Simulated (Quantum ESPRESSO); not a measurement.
# Magnetic state of YbSi2 from several starts

Aim: find out which collinear order of YbSi2 costs least.

Program: Quantum ESPRESSO 7.5. Level of theory: PBE with U = 7.5 eV on Yb f (atomic projectors); plane waves with SSSP 1.3 efficiency PBE potentials, no spin-orbit coupling. Results are calculated unless marked as measured.

### 1. The starting structure

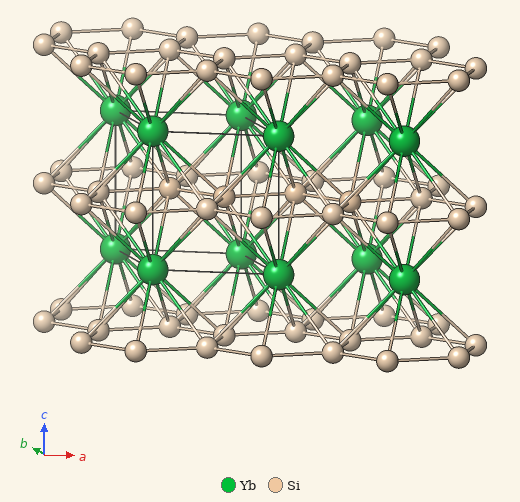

The cell as given, slightly off an axis (ytterbium green, silicon light orange). 2×1×1 cells are drawn. Some periodic images of atoms are drawn too.

The cell comes from the Crystallography Open Database.

### 2. Run 1 (ferro +)

The signs are those of the starting moments on the seeded atoms, the atoms that are given a moment.

Contents of pw.in:

```
&CONTROL
  calculation = 'scf'
  prefix = 'pwscf'
  outdir = './tmp'
  pseudo_dir = './pseudo'
  disk_io = 'nowf'
/
&SYSTEM
  ibrav = 0
  nat = 3
  ntyp = 2
  ecutwfc = 50
  ecutrho = 400
  nbnd = 24
  occupations = 'smearing'
  smearing = 'fd'
  degauss = 0.00734986
  nspin = 2
  starting_magnetization(1) = 0.0417
  starting_magnetization(2) = 0
/
&ELECTRONS
  conv_thr = 6d-09
  electron_maxstep = 150
  mixing_beta = 0.3
/
ATOMIC_SPECIES
Yb    173.0540 Yb.paw.z_24.atompaw.wentzcovitch.v1.2.upf
Si     28.0850 Si.pbe-n-rrkjus_psl.1.0.0.UPF
CELL_PARAMETERS angstrom
   3.7710000000    0.0000000000    0.0000000000
  -1.8855000000    3.2657817977    0.0000000000
   0.0000000000    0.0000000000    4.0980000000
ATOMIC_POSITIONS crystal
Yb      0.0000000000    0.0000000000    0.0000000000
Si      0.3333333333    0.6666666667    0.5000000000
Si      0.6666666667    0.3333333333    0.5000000000
K_POINTS automatic
8 8 8 0 0 0
HUBBARD {atomic}
U Yb-4f 7.5000
```

The run is started by

```
$ OMP_NUM_THREADS=1 mpirun -n 4 pw.x -nk 4 -in pw.in > pw.out
```

The program printed:

```text
Program PWSCF v.7.5 starts

     file Yb.paw.z_24.atompaw.wentzcovitch.v1.2.upf: wavefunction(s)  6S 0P 5D 0D 4F 0F renormalized
     Message from routine setup:
     using ibrav=0 with symmetry is DISCOURAGED, use correct ibrav instead

     K-points division:     npool     =       4
     Subspace diagonalization in iterative solution of the eigenvalue problem:

     G-vector sticks info
     --------------------
     sticks:   dense  smooth     PW     G-vecs:    dense   smooth      PW
     Sum        1393     691    211                46069    16265    2641

     Using Slab Decomposition

     bravais-lattice index     =            0
     lattice parameter (alat)  =       7.1262  a.u.
     unit-cell volume          =     340.5746 (a.u.)^3
     number of atoms/cell      =            3
     number of atomic types    =            2
     number of electrons       =        32.00
     number of Kohn-Sham states=           24
     kinetic-energy cutoff     =      50.0000  Ry
     charge density cutoff     =     400.0000  Ry
     scf convergence threshold =      6.0E-09
     mixing beta               =       0.3000
     number of iterations used =            8  plain     mixing
     Exchange-correlation= PBE
                           (   1   4   3   4   0   0   0)
     Hubbard projectors: atomic
     Hubbard parameters of DFT+U (Dudarev formulation) in eV:
     U(Yb-4f) =  7.5000

     Internal variables: lda_plus_u =T, lda_plus_u_kind = 0

     Internal variables: orbital_resolved =F, hub_pot_fix =F, apply_U = F

     celldm(1)=   7.126157  celldm(2)=   0.000000  celldm(3)=   0.000000
     celldm(4)=   0.000000  celldm(5)=   0.000000  celldm(6)=   0.000000

     crystal axes: (cart. coord. in units of alat)
               a(1) = (   1.000000   0.000000   0.000000 )
               a(2) = (  -0.500000   0.866025   0.000000 )
               a(3) = (   0.000000   0.000000   1.086714 )

     reciprocal axes: (cart. coord. in units 2 pi/alat)
               b(1) = (  1.000000  0.577350 -0.000000 )
               b(2) = (  0.000000  1.154701  0.000000 )
               b(3) = (  0.000000 -0.000000  0.920205 )

     PseudoPot. # 1 for Yb read from file:
     Yb.paw.z_24.atompaw.wentzcovitch.v1.2.upf
     Pseudo is Projector augmented-wave + core cor, Zval = 24.0
     Generated using ATOMPAW code
     Shape of augmentation charge: BESSEL
     Using radial grid of 1117 points,  8 beta functions with:
                l(1) =   0
                l(2) =   0
                l(3) =   1
                l(4) =   1
                l(5) =   2
                l(6) =   2
                l(7) =   3
                l(8) =   3
     Q(r) pseudized with 0 coefficients

     PseudoPot. # 2 for Si read from file:
     Si.pbe-n-rrkjus_psl.1.0.0.UPF
     Pseudo is Ultrasoft + core correction, Zval =  4.0
     Generated using "atomic" code by A. Dal Corso  v.5.1
     Using radial grid of 1141 points,  6 beta functions with:
                l(1) =   0
                l(2) =   0
                l(3) =   1
                l(4) =   1
                l(5) =   2
                l(6) =   2
     Q(r) pseudized with 0 coefficients

     atomic species   valence    mass     pseudopotential
     Yb               24.00   173.05400     Yb( 1.00)
     Si                4.00    28.08500     Si( 1.00)

     Starting magnetic structure
     atomic species   magnetization
     Yb              0.042
     Si              0.000

     24 Sym. Ops., with inversion, found

   Cartesian axes

     site n.     atom                  positions (alat units)
         1        Yb     tau(   1) = (   0.0000000   0.0000000   0.0000000  )
         2        Si     tau(   2) = (  -0.0000000   0.5773503   0.5433572  )
         3        Si     tau(   3) = (   0.5000000   0.2886751   0.5433572  )

     number of k points=    50  Fermi-Dirac smearing, width (Ry)=  0.0073
                       cart. coord. in units 2pi/alat
        k(    1) = (   0.0000000   0.0000000   0.0000000), wk =   0.0019531
        k(    2) = (   0.0000000   0.0000000   0.1150256), wk =   0.0039062
        k(    3) = (   0.0000000   0.0000000   0.2300512), wk =   0.0039062
        k(    4) = (   0.0000000   0.0000000   0.3450769), wk =   0.0039062
        k(    5) = (   0.0000000   0.0000000  -0.4601025), wk =   0.0019531
        [... 45 further k-points ...]

     Dense  grid:    46069 G-vectors     FFT dimensions: (  45,  45,  50)

     Smooth grid:    16265 G-vectors     FFT dimensions: (  36,  36,  36)

     Generating pointlists ...
     new r_m :   0.3270 (alat units)  2.3305 (a.u.) for type    1
     new r_m :   0.2382 (alat units)  1.6971 (a.u.) for type    2

     Initial potential from superposition of free atoms

     starting charge      31.9949, renormalised to      32.0000

     STARTING HUBBARD OCCUPATIONS:

     =================== HUBBARD OCCUPATIONS ===================
     ------------------------ ATOM    1 ------------------------
     Tr[ns(  1)] (up, down, total) =   7.00000  6.00000 13.00000
     Atomic magnetic moment for atom   1 =   1.00000
     [... lines left out ...]
     Number of occupied Hubbard levels =   13.0000

     Atomic wfc used for Hubbard projectors are NOT orthogonalized

     Starting wfcs are   40 randomized atomic wfcs
     Checking if some PAW data can be deallocated...

     Self-consistent Calculation

     iteration #  1     ecut=    50.00 Ry     beta= 0.30
     Davidson diagonalization with overlap
     ethr =  1.00E-02,  avg # of iterations =  5.1

     =================== HUBBARD OCCUPATIONS ===================
     ------------------------ ATOM    1 ------------------------
     Tr[ns(  1)] (up, down, total) =   7.00667  7.00226 14.00893
     Atomic magnetic moment for atom   1 =   0.00440
     [... lines left out ...]
     Number of occupied Hubbard levels =   14.0089

     total energy              =   -1033.80534534 Ry
     estimated scf accuracy    <       0.34107890 Ry

     total magnetization       =     0.05 Bohr mag/cell
     absolute magnetization    =     0.06 Bohr mag/cell

     iteration #  2     ecut=    50.00 Ry     beta= 0.30
     Davidson diagonalization with overlap
     ethr =  1.07E-03,  avg # of iterations =  2.6

     total energy              =   -1033.91401971 Ry
     estimated scf accuracy    <       0.11611822 Ry

     total magnetization       =     0.08 Bohr mag/cell
     absolute magnetization    =     0.10 Bohr mag/cell

     iteration #  3     ecut=    50.00 Ry     beta= 0.30
     Davidson diagonalization with overlap
     ethr =  3.63E-04,  avg # of iterations =  1.6

     total energy              =   -1033.94269013 Ry
     estimated scf accuracy    <       0.02671312 Ry

     total magnetization       =     0.03 Bohr mag/cell
     absolute magnetization    =     0.04 Bohr mag/cell

     [... further iterations left out ...]

     iteration # 12     ecut=    50.00 Ry     beta= 0.30
     Davidson diagonalization with overlap
     ethr =  2.46E-09,  avg # of iterations =  2.0

     total energy              =   -1033.95213560 Ry
     estimated scf accuracy    <          6.6E-09 Ry

     total magnetization       =     0.00 Bohr mag/cell
     absolute magnetization    =     0.00 Bohr mag/cell

     iteration # 13     ecut=    50.00 Ry     beta= 0.30
     Davidson diagonalization with overlap
     ethr =  2.06E-11,  avg # of iterations =  4.7

     total energy              =   -1033.95213558 Ry
     estimated scf accuracy    <       0.00000006 Ry

     total magnetization       =     0.00 Bohr mag/cell
     absolute magnetization    =     0.00 Bohr mag/cell

     iteration # 14     ecut=    50.00 Ry     beta= 0.30
     Davidson diagonalization with overlap
     ethr =  2.06E-11,  avg # of iterations =  4.0

     total energy              =   -1033.95213560 Ry
     estimated scf accuracy    <       0.00000007 Ry

     total magnetization       =     0.00 Bohr mag/cell
     absolute magnetization    =     0.00 Bohr mag/cell

     iteration # 15     ecut=    50.00 Ry     beta= 0.30
     Davidson diagonalization with overlap
     ethr =  2.06E-11,  avg # of iterations =  3.1

     Magnetic moment per site  (integrated on atomic sphere of radius R)
     atom   1 (R=0.327)  charge= 22.1933  magn=  0.0000
     atom   2 (R=0.238)  charge=  1.5725  magn=  0.0000
     atom   3 (R=0.238)  charge=  1.5725  magn=  0.0000

     End of self-consistent calculation

     =================== HUBBARD OCCUPATIONS ===================
     ------------------------ ATOM    1 ------------------------
     Tr[ns(  1)] (up, down, total) =   6.91606  6.91607 13.83213
     Atomic magnetic moment for atom   1 =  -0.00000
     [... lines left out ...]
     Number of occupied Hubbard levels =   13.8321

     Number of k-points >= 100: set verbosity='high' to print the bands.

     the Fermi energy is    14.2662 ev

!    total energy              =   -1033.95213561 Ry
     estimated scf accuracy    <          4.8E-10 Ry
     smearing contrib. (-TS)   =      -0.00245529 Ry
     internal energy E=F+TS    =   -1033.94968032 Ry

     The total energy is F=E-TS. E is the sum of the following terms:
     one-electron contribution =    -390.51136797 Ry
     hartree contribution      =     183.21857857 Ry
     xc contribution           =     -51.21811804 Ry
     ewald contribution        =    -289.36413967 Ry
     Hubbard energy            =       0.04564055 Ry
     one-center paw contrib.   =    -486.12027376 Ry

     total magnetization       =     0.00 Bohr mag/cell
     absolute magnetization    =     0.00 Bohr mag/cell

     convergence has been achieved in  15 iterations

=------------------------------------------------------------------------------=
   JOB DONE.
=------------------------------------------------------------------------------=
```

It took 37 s on 4 MPI ranks of Intel Xeon Platinum 8559C (Emerald Rapids), shared host; peak memory 0.98 GiB; 2.4 min of CPU time.

The spin moment in the atom's sphere vanishes on all atoms.

Numbers from this step:

```
smearing term TS       : 0.03341 eV
magnetization          : 0 μB
absolute magnetization : 0 μB
final state            : non-magnetic
```

[end of part 1 of 2]

[Logs and program files are shortened in this print: banners, set-up blocks, solver, clock and traceback lines can be left out without a mark of their own.]

[Logs are printed without paths, hosts, clocks, repeated set-up lines and the standing remarks that a program may print on its own settings, such as how far it seeks lower states.]

[Hosts, paths, dates, database ids (printed as entryN), source tags and the programs' standing remarks are cut or masked in the printed files.]

[Where a cell is said to come from a database of computed structures, the database is the Materials Project.]
